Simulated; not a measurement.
# Formation energy of V_Br(1) in Li₆MgBr₈

A Br vacancy (V_Br(1)) in Li₆MgBr₈ (Fm3̄m), in a supercell of 60 atoms. The energies are PBEsol results of an electronic-structure code. The number in brackets tells inequivalent sites apart, in the order of the run's input. Formation energies are given with chemical potentials of the pure elements. For Br this is the Br-rich limit, where the defect costs the most; other conditions shift all charge states alike. Each straight piece belongs to one charge state, whose charge is the slope; dots mark the transition levels.

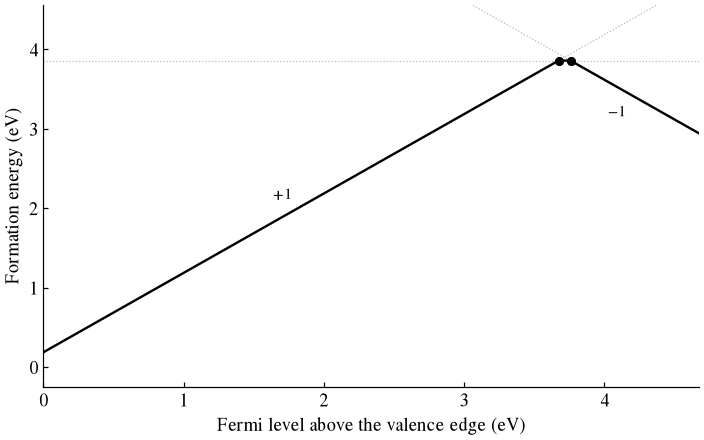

As the Fermi level rises through the gap, the lowest state goes +1 → 0 → −1. The transition levels are ε(+1/0) = 3.67 eV and ε(0/−1) = 3.76 eV, counted from the valence edge. The range of 0 is narrower than the shift that the finite-size corrections give these levels, so it is uncertain.

Charge states from +1 to −1 were run. Charged states carry corrections for the periodic images and the potential's zero, of up to 0.36 eV. PBEsol gives a gap of 4.68 eV, probably less than the measured one, and it can misplace deep levels by an eV or more. Whether Li₆MgBr₈ takes this structure at room conditions isn't tested here.

Unless a measurement is named, the values are calculated.

Measured cost of this study's runs, whether or not they are used above, all on 4 threads of Arm Neoverse V1, shared host:

| run | level | formula | atoms | charge | k-mesh | cutoff | runs | wall time |
| --- | --- | --- | --- | --- | --- | --- | --- | --- |
| relaxation of atoms | PBEsol | Li24Mg4Br31 | 59 | -1 | 1×1×1 | 420 eV | 1 | 79 s |
| relaxation of atoms | PBEsol, spin-polarised | Li24Mg4Br31 | 59 | 0 | 1×1×1 | 420 eV | 1 | 1.8 min |
| relaxation of atoms | PBEsol | Li24Mg4Br31 | 59 | +1 | 1×1×1 | 420 eV | 1 | 54 s |
| relaxation of atoms | PBEsol | Li6MgBr8 | 60 | 0 | 1×1×1 | 420 eV | 1 | 15 s |
| SCF and bands | PBEsol | Li6MgBr8 | 15 | 0 | 5×5×5 | 420 eV | 2 | 19 s each |
| SCF, from a saved state | PBEsol | Li24Mg4Br31 | 59 | -1 | 2×2×2 | 420 eV | 1 | 100 s |
| SCF, from a saved state | PBEsol, spin-polarised | Li24Mg4Br31 | 59 | 0 | 2×2×2 | 420 eV | 2 | 3.5 min each |
| SCF and fields at the nuclei, from a saved state | PBEsol, spin-polarised | Li24Mg4Br31 | 59 | 0 | 2×2×2 | 420 eV | 1 | 3.7 min |
| SCF, from a saved state | PBEsol | Li24Mg4Br31 | 59 | +1 | 2×2×2 | 420 eV | 1 | 96 s |
| SCF | PBEsol | Li6MgBr8 | 60 | 0 | 2×2×2 | 420 eV | 1 | 14 s |
| place-levels (post-processing) | PBEsol | Li24Mg4Br31 | 59 | 0 | – | – | 1 | 0.39 s |

Each time is that of one step. Some steps read the files of earlier runs, which need not all be listed here.
